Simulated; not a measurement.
## AlAs (F-43m) under biaxial strain in the (111) plane

Aim: how do the optical modes of AlAs (F-43m) shift and split under this strain?

Main program and level: unnamed code; DFT LDA, scalar-relativistic, plane waves, PAW; PAW set soft_1.

## 1. Set-up

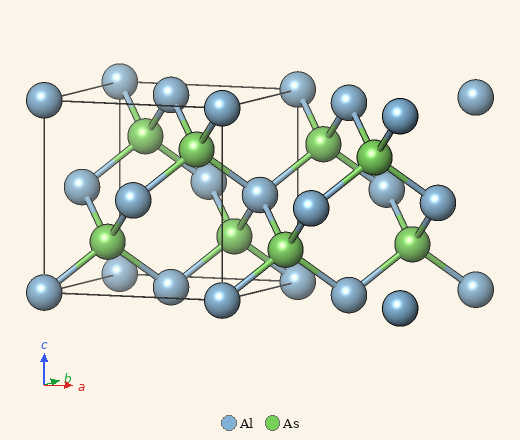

The starting structure, seen slightly off an axis (aluminium light blue, arsenic green). 2×1×1 cells are drawn. This picture shows the conventional cell, with its axes. Bonds to atoms that aren't drawn are left out. Some periodic images of atoms are drawn too.

Coordinates:

```cif
data_structure
_symmetry_space_group_name_H-M 'P 1'
_symmetry_Int_Tables_number 1
_cell_length_a 4.0028
_cell_length_b 4.0028
_cell_length_c 4.0028
_cell_angle_alpha 60.000
_cell_angle_beta 60.000
_cell_angle_gamma 60.000
_cell_volume 45.35
loop_
_atom_site_label
_atom_site_type_symbol
_atom_site_fract_x
_atom_site_fract_y
_atom_site_fract_z
_atom_site_occupancy
Al1 Al 0.00000 0.00000 0.00000 1
As2 As 0.75000 0.75000 0.75000 1
```

## 2. Bringing the structure to rest

The cell and atoms are relaxed, since residual forces and stress would shift the frequencies.

File input.yaml:

```yaml
crystal:
  lattice:
    - [0.0, 2.8304, 2.8304]
    - [2.8304, 0.0, 2.8304]
    - [2.8304, 2.8304, 0.0]
  atoms:
    - { symbol: Al, position: [0.0, 0.0, 0.0] }
    - { symbol: As, position: [0.75, 0.75, 0.75] }
kpoints:
  mp_grid: { grid: [8, 8, 8] }
hamiltonian:
  xc: lda
  pseudopotentials: { kind: paw, paw: { folder: soft_1 }, xc_functional: pbe }
scf:
  occupations: { method: gaussian, width: 0.02 }
output:
  forces: true
  stress: true
  eigenvalues: true
relax:
  adjacent_minimum: "off"
  f_tol: 0.005
  max_steps: 80
  cell: { stress_tol: 0.05 }
```

Command:

```console
dft run input.yaml --threads 4 --pin off --max-ram 10240MiB --backend cpu --events-out ev --progress --plain --runs-dir out
```

Numbers of over 12 decimals in the logs are rounded to 6 here.

What it wrote:

```text
Engine: dft, x86_64-unknown-linux-gnu
Pseudopotentials: kind: paw
Pseudopotential: Al, paw, valence charge 3, recommended cutoff 420 eV (normal), soft_1/Al.paw
Pseudopotential: As, paw, valence charge 15, recommended cutoff 420 eV (normal), soft_1/As.paw
Functional definition: SPW92
  exchange = slater_x
  correlation = pw_c
Crystal: 2 atoms, lattice volume = 45.350 Å³
Basis set: ecut = 420 eV, 893 PW (Γ)
Bands: 13, of which v1, the nominal top of the filled ones, is band 9 counted from 1 (8 counted from 0)
Symmetry: 24 space group operations
Space group: F-43m (ITA 216), of the structure as read, at distance tolerance 3.6e-5 Å
k-points: 29 of 512 (time reversal used)
Non-local potential: Al, projectors of the file, l = 0: 2, l = 1: 2, l = 2: 1
Non-local potential: As, projectors of the file, l = 0: 2, l = 1: 2, l = 2: 3, l = 3: 1
PAW form: soft (Blöchl's): semilocal exchange-correlation on the pseudo side does not see the compensation charge
PAW frozen core: Al, regenerated for the run's functional, and the local potential with it (the file was generated under x = pbe(κ = 0.804, μ = 0.219515), c = pbe(β = 0.066725))
PAW frozen core: As, regenerated for the run's functional, and the local potential with it (the file was generated under x = pbe(κ = 0.804, μ = 0.219515), c = pbe(β = 0.066725))
PAW one-centre angular grid: Al, 110 points (default); XC on 64 Gauss nodes
PAW one-centre angular grid: As, 590 points (default); XC on 64 Gauss nodes
Initial density: superposition of atomic densities (chi_scale 0.1, normalization cell, long waves kept (reshape's long-wave potential 0.00 eV rms))
Initial wavefunctions: pseudopotential atomic-orbital guess
Functional: x = slater, c = lda
SCF iter   1: F=—  HF=-5287.747978 eV  |F-HF|=—  |Δ(HF+E_count)|=         —  Δρ=3.72e-2  dr2=7.57e-1  ethr=3.10e-3  ⟨swp⟩=5.8  Hψ=2323  notcnv=0
preconditioner: auto → none  [insulator: Δε(μ)=1.907 eV  Ē_g=10.126 eV  σ=0.020 eV  W_gap=1.00  n_scr=14 (ndim 8)  ℏωp=15.6 eV  f_vac=0.000  D(μ)=0.00/eV (n_scr^D=0)  ε∞_Penn≈3.4]
SCF iter   2: F=—  HF=-5287.519507 eV  |F-HF|=—  |Δ(HF+E_count)|=   2.28e-1  Δρ=1.57e-2  dr2=8.33e-2  ethr=3.10e-3  ⟨swp⟩=2.1  Hψ=759  notcnv=0
SCF iter   3: F=—  HF=-5287.494717 eV  |F-HF|=—  |Δ(HF+E_count)|=   2.48e-2  Δρ=4.28e-3  dr2=8.68e-3  ethr=4.63e-4  ⟨swp⟩=2.7  Hψ=737  notcnv=0
SCF iter   4: F=—  HF=-5287.491157 eV  |F-HF|=—  |Δ(HF+E_count)|=   3.56e-3  Δρ=8.94e-4  dr2=2.05e-4  ethr=4.82e-5  ⟨swp⟩=2.1  Hψ=751  notcnv=0
SCF iter   5: F=—  HF=-5287.491113 eV  |F-HF|=—  |Δ(HF+E_count)|=   4.33e-5  Δρ=1.74e-4  dr2=5.22e-6  ethr=1.14e-6  ⟨swp⟩=2.5  Hψ=525  notcnv=0
SCF iter   6: F=—  HF=-5287.491113 eV  |F-HF|=—  |Δ(HF+E_count)|=   1.86e-7  Δρ=2.08e-5  dr2=7.00e-8  ethr=5.56e-10  ⟨swp⟩=3.4  Hψ=1506  notcnv=0
SCF iter   7: F=-5287.491113 eV  HF=-5287.491113 eV  |F-HF|=5.02e-10  |Δ(HF+E_count)|=   2.14e-8  Δρ=9.30e-7  dr2=2.89e-10  ethr=3.89e-10  ⟨swp⟩=5.0  Hψ=1736  notcnv=0
SCF 1 converged in 7 iterations: F = -5287.491113 eV  dr2 = 2.89e-10
  greatest PAW one-centre occupation: 0.999 electrons in one spin orbital (limit 2), on the As atom at site 1 (counted from 0), in its partial waves of l = 2
relax step   1: F+E_penalty+E_count = -5287.49111308 eV  Δ(F+E_penalty+E_count) = +0.000e0 eV  max|allowed force component| = 8.558e-17 eV/Å  Δτ_max = 0.0000 Å  P = -1.235 GPa  Ω = 45.350 Å³  (7 SCF iters, dr2 threshold 1.00e-7 eV, accepted)
Crystal: 2 atoms, lattice volume = 44.688 Å³
Initial density: handed on by an earlier stage of this run
Initial wavefunctions: those handed on with the density
iter 1 solved again at ethr=2.16e-6 eV; its pass at ethr=3.10e-3 eV (dr2=3.89e-4 eV) is discarded
SCF iter   1: F=—  HF=-5287.494263 eV  |F-HF|=—  |Δ(HF+E_count)|=         —  Δρ=7.22e-4  dr2=3.60e-4  ethr=2.16e-6  ⟨swp⟩=2.0  Hψ=2613  notcnv=0
preconditioner: auto → none  [insulator: Δε(μ)=1.339 eV  Ē_g=9.945 eV  σ=0.020 eV  W_gap=1.00  n_scr=14 (ndim 8)  ℏωp=15.7 eV  f_vac=0.001  D(μ)=0.00/eV (n_scr^D=0)  ε∞_Penn≈3.5]
SCF iter   2: F=—  HF=-5287.494135 eV  |F-HF|=—  |Δ(HF+E_count)|=   1.28e-4  Δρ=2.80e-4  dr2=3.77e-5  ethr=2.00e-6  ⟨swp⟩=2.2  Hψ=466  notcnv=0
SCF iter   3: F=—  HF=-5287.494120 eV  |F-HF|=—  |Δ(HF+E_count)|=   1.49e-5  Δρ=6.77e-5  dr2=3.29e-6  ethr=2.10e-7  ⟨swp⟩=2.4  Hψ=633  notcnv=0
SCF iter   4: F=-5287.494118 eV  HF=-5287.494118 eV  |F-HF|=3.56e-8  |Δ(HF+E_count)|=   1.78e-6  Δρ=2.07e-5  dr2=1.17e-7  ethr=1.11e-9  ⟨swp⟩=3.3  Hψ=1631  notcnv=0
SCF 2 converged in 4 iterations: F = -5287.494118 eV  dr2 = 1.17e-7
relax step   2: F+E_penalty+E_count = -5287.49411789 eV  Δ(F+E_penalty+E_count) = -3.005e-3 eV  max|allowed force component| = 6.115e-17 eV/Å  Δτ_max = 0.0000 Å  P = -0.166 GPa  Ω = 44.688 Å³  energy of the carried Pulay correction = +8.259e-5 eV  (4 SCF iters, dr2 threshold 2.00e-7 eV, accepted)
Crystal: 2 atoms, lattice volume = 44.587 Å³
iter 1 solved again at ethr=5.23e-8 eV; its pass at ethr=3.10e-3 eV (dr2=9.42e-6 eV) is discarded
SCF iter   1: F=—  HF=-5287.494185 eV  |F-HF|=—  |Δ(HF+E_count)|=         —  Δρ=1.16e-4  dr2=8.81e-6  ethr=5.23e-8  ⟨swp⟩=2.1  Hψ=2532  notcnv=0
preconditioner: auto → none  [insulator: Δε(μ)=1.325 eV  Ē_g=9.953 eV  σ=0.020 eV  W_gap=1.00  n_scr=14 (ndim 8)  ℏωp=15.7 eV  f_vac=0.001  D(μ)=0.00/eV (n_scr^D=0)  ε∞_Penn≈3.5]
SCF iter   2: F=—  HF=-5287.494182 eV  |F-HF|=—  |Δ(HF+E_count)|=   3.00e-6  Δρ=4.91e-5  dr2=1.06e-6  ethr=4.90e-8  ⟨swp⟩=2.5  Hψ=478  notcnv=0
SCF iter   3: F=—  HF=-5287.494182 eV  |F-HF|=—  |Δ(HF+E_count)|=   3.78e-7  Δρ=1.20e-5  dr2=1.03e-7  ethr=5.90e-9  ⟨swp⟩=2.3  Hψ=625  notcnv=0
SCF iter   4: F=-5287.494182 eV  HF=-5287.494182 eV  |F-HF|=5.57e-10  |Δ(HF+E_count)|=   5.57e-8  Δρ=3.53e-6  dr2=3.12e-9  ethr=3.82e-10  ⟨swp⟩=4.0  Hψ=1197  notcnv=0
SCF 3 converged in 4 iterations: F = -5287.494182 eV  dr2 = 3.12e-9
relax step   3: F+E_penalty+E_count = -5287.49418157 eV  Δ(F+E_penalty+E_count) = -6.368e-5 eV  max|allowed force component| = 5.161e-17 eV/Å  Δτ_max = 0.0000 Å  P = +0.005 GPa  Ω = 44.587 Å³  energy of the carried Pulay correction = +9.530e-5 eV  (4 SCF iters, dr2 threshold 6.88e-8 eV, accepted)
Initial wavefunctions: pseudopotential atomic-orbital guess (no wavefunctions were taken with the density)
iter 1 solved again at ethr=1.41e-7 eV; its pass at ethr=3.10e-3 eV (dr2=2.54e-5 eV) is discarded
SCF iter   1: F=—  HF=-5287.494093 eV  |F-HF|=—  |Δ(HF+E_count)|=         —  Δρ=1.09e-5  dr2=1.50e-8  ethr=1.41e-7  ⟨swp⟩=2.9  Hψ=3340  notcnv=0
preconditioner: auto → none  [insulator: Δε(μ)=1.324 eV  Ē_g=9.952 eV  σ=0.020 eV  W_gap=1.00  n_scr=14 (ndim 8)  ℏωp=15.7 eV  f_vac=0.001  D(μ)=0.00/eV (n_scr^D=0)  ε∞_Penn≈3.5]
SCF iter   2: F=—  HF=-5287.494093 eV  |F-HF|=—  |Δ(HF+E_count)|=   2.81e-7  Δρ=5.80e-6  dr2=5.09e-9  ethr=8.31e-11  ⟨swp⟩=2.2  Hψ=633  notcnv=0
SCF iter   3: F=—  HF=-5287.494093 eV  |F-HF|=—  |Δ(HF+E_count)|=   1.42e-9  Δρ=1.49e-6  dr2=5.74e-10  ethr=2.83e-11  ⟨swp⟩=2.0  Hψ=492  notcnv=0
SCF iter   4: F=-5287.494093 eV  HF=-5287.494093 eV  |F-HF|=1.64e-11  |Δ(HF+E_count)|=  1.02e-10  Δρ=3.94e-7  dr2=1.43e-11  ethr=1.00e-12  ⟨swp⟩=4.2  Hψ=1775  notcnv=0
SCF 4 converged in 4 iterations: F = -5287.494093 eV  dr2 = 1.43e-11
relax step   4: F+E_penalty+E_count = -5287.49409272 eV  Δ(F+E_penalty+E_count) = +8.886e-5 eV  max|allowed force component| = 4.265e-17 eV/Å  Δτ_max = 0.0000 Å  P = +0.002 GPa  Ω = 44.587 Å³  stress off target by 1.91e-3 GPa  SCF on the basis re-selected at this cell (its energy is not comparable with the rows above)  (4 SCF iters)
basis re-selected at this cell: Δ(F+E_penalty+E_count) = +8.886e-5 eV, ΔP = -0.003 GPa vs the last step (what re-selecting the basis moved, of the pressure what is left beyond the Pulay correction that the steps carried, after the strain that the cell walked since its last selection, with what the two solves' SCF thresholds leave and, on support functions, any second-order correction that the steps lacked; it is no m [...]
SCF converged after 4 iterations
Free energy (F): -5287.494093 eV
Harris-Foulkes:  -5287.494093 eV  (|F-HF|=1.64e-11)
Internal energy: -5287.494093 eV  (E = F + TS)
E sigma→0 (E₀):  -5287.494093 eV
Fermi energy:    6.707099 eV
--- Per-component energies (eV) ---
  E_band       = -274.265823
  E_kinetic    = 121.813556
  E_local      = -2373.729183  (includes V_loc(G=0)·N_el)
  E_nonlocal   = -378.880893
  E_hartree    = 1291.380282
  E_xc         = -107.992280
  E_vxc        = -103.983246  (∫ρ·V_xc dr)
  E_paw        = -2377.620210  (= ΣΔE_a)
  E_vpaw       = -122.246685  (= ΣTr[D̂ρ^β])
  E_aug_tail   = -0.000017  (compensation charges beyond the density's cutoff)
  E_ewald      = -1464.596294
  E_core_change = 2.130946  (= ΣΔE_core)
  E_smearing   = -0.000000  (= −TS)
  E_closure    = 0.000000  (closes the sum)
  Σ components = -5287.494093   (vs F -5287.494093, Δ=0.00e0)
--- Forces (eV/Å), atoms counted from 1 ---
  atom   1  Al    -0.00000000     0.00000000     0.00000000
  atom   2  As     0.00000000    -0.00000000     0.00000000
  max |Σ_I F_I| component: 8.12e-17 eV/Å
--- Stress (GPa, compression-positive) ---
        0.001912      -0.000000      -0.000000
       -0.000000       0.001912      -0.000000
        0.000000      -0.000000       0.001912
  P = ⅓ Tr σ = 0.0019 GPa (0.019 kbar)
--- Band table (eV; the first three rows and the last of 29) ---
  k-point 0: bands = [... 5 lower, -5.9580, 6.0452, 6.0452, 6.0452, 8.0291, 10.3419, 10.3419, 10.3419]
  k-point 1: bands = [... 5 lower, -5.8029, 4.5865, 5.8826, 5.8826, 8.7979, 10.6260, 10.6260, 10.7304]
  k-point 2: bands = [... 5 lower, -5.3724, 2.6026, 5.5623, 5.5623, 8.6131, 10.9623, 10.9623, 12.4703]
  k-point 28: bands = [... 5 lower, -3.9273, 0.9120, 2.7924, 3.1611, 10.3065, 11.7059, 11.7313, 12.0531]
--- Relaxed structure (3 steps of the walk, 3 accepted, 1 SCFs on fresh bases) ---
  F+E_penalty+E_count = -5287.49409272 eV   max|allowed force component| = 4.265e-17 eV/Å   (the final SCF, on the basis selected at the relaxed cell)
  cell:  # Å, volume = 44.5866 Å³
    - [0, 2.814437, 2.814437]
    - [2.814437, 0, 2.814437]
    - [2.814437, 2.814437, 0]
  atoms:
    - { symbol: Al, position: [0, 0, 0] }
    - { symbol: As, position: [0.750000, 0.750000, 0.750000] }
```

Run time: 5.7 s. Hardware: 4 threads of Intel Xeon at 2.50GHz (Skylake/Cascade Lake), shared host; peak memory 0.36 GiB; 17 s of CPU time.

The steps of the relaxation:

```csv
step,energy less that of the first step (eV),largest force component (eV/Å),pressure (GPa),volume (Å³)
1,0.0000,0.0000,-1.23,45.35
2,-0.0030,0.0000,-0.17,44.69
3,-0.0031,0.0000,0.00,44.59
4*,-0.0030,0.0000,0.00,44.59
```

Relaxation steps marked * repeat the geometry before them on a plane-wave basis chosen anew for their cell, so energy and pressure can jump there.

Forces are held to the 24 operations that the run works with; a distortion that breaks them can't arise in this run.

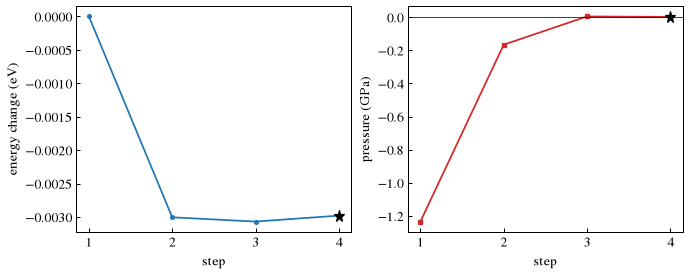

Energy and pressure along the relaxation. Stars mark steps on a basis chosen anew.

```csv
"conventional cell, symmetrised",before,after,change
a (Å),5.661,5.629,-0.6 %
b (Å),5.661,5.629,-0.6 %
c (Å),5.661,5.629,-0.6 %
volume (Å³/atom),22.67,22.29,-1.7 %
```

The relaxed structure:

```xyz
2
Lattice="0.0000 2.8144 2.8144 2.8144 0.0000 2.8144 2.8144 2.8144 0.0000" Properties=species:S:1:pos:R:3 pbc="T T T"
Al    0.0000    0.0000    0.0000
As    4.2217    4.2217    4.2217
```

This step gave:

| Property | Result |
| --- | --- |
| pressure | 0.001912 GPa |
| gap on the k-mesh | 1.324 eV |
| volume per atom | 22.29 Å³ |

In this step the volume went from 22.67 to 22.29 Å³/atom.

## 3. Tight relaxation

A first tight relaxation and response on 8×8×8 k points, not shown, drew a warning on the mesh, so the tight relaxation is repeated on 12×12×12 points.

input.yaml, the sections that differ from step 2:

```yaml
crystal:
  lattice:
    - [0.0, 2.8144367136, 2.8144367136]
    - [2.8144367136, 0.0, 2.8144367136]
    - [2.8144367136, 2.8144367136, 0.0]
  atoms:
    - { symbol: Al, position: [0.0, 0.0, 0.0] }
    - { symbol: As, position: [0.75, 0.75, 0.75] }
kpoints:
  mp_grid: { grid: [12, 12, 12] }
scf:
  occupations: { method: fixed }
relax:
  adjacent_minimum: "off"
  f_tol: 0.001
  max_steps: 60
  cell: { stress_tol: 0.01 }
# hamiltonian, output: as in step 2
```

What it wrote:

```text
[...]
Crystal: 2 atoms, lattice volume = 44.587 Å³
Basis set: ecut = 420 eV, 893 PW (Γ)
Bands: 13, of which v1, the nominal top of the filled ones, is band 9 counted from 1 (8 counted from 0)
Symmetry: 24 space group operations
[...]
k-points: 72 of 1728 (time reversal used)
[...]
k-point 71: bands = [... 5 lower, -3.9289, 0.9115, 2.7916, 3.1605, 10.3060, 11.7052, 11.7311, 12.0528]
--- Relaxed structure (1 steps of the walk, 1 accepted, 1 SCFs on fresh bases) ---
[...]
cell:  # Å, volume = 44.5866 Å³
    - [0.0, 2.8144367136, 2.8144367136]
    - [2.8144367136, 0.0, 2.8144367136]
    - [2.8144367136, 2.8144367136, 0.0]
  atoms:
    - { symbol: Al, position: [0.0, 0.0, 0.0] }
    - { symbol: As, position: [0.750000, 0.750000, 0.750000] }
[key lines of the parts left out:]
SCF converged after 5 iterations
Free energy (F): -5287.495888 eV
Fermi energy:    6.043989 eV
P = ⅓ Tr σ = 0.0041 GPa (0.041 kbar)
```

Elapsed: 6.4 s, on 4 threads; peak memory 0.39 GiB.

Little changed from the start: no atom moved by 0.005 Å and no cell edge by 0.1 %.

This step gave:

- pressure: 0.004054 GPa
- gap on the k-mesh: 1.325 eV

The forces vanish by symmetry and the pressure is 0.004 GPa, within the tolerances set. The cell now holds 22.29 Å³/atom.

(Part 1 of 3 ends here.)

[Logs are printed without paths, hosts, clocks, repeated set-up lines and the standing remarks that a program may print on its own settings, such as how far it seeks lower states.]

[Hosts, paths, dates, database ids (printed as entryN), source tags and the programs' standing remarks are cut or masked in the printed files.]
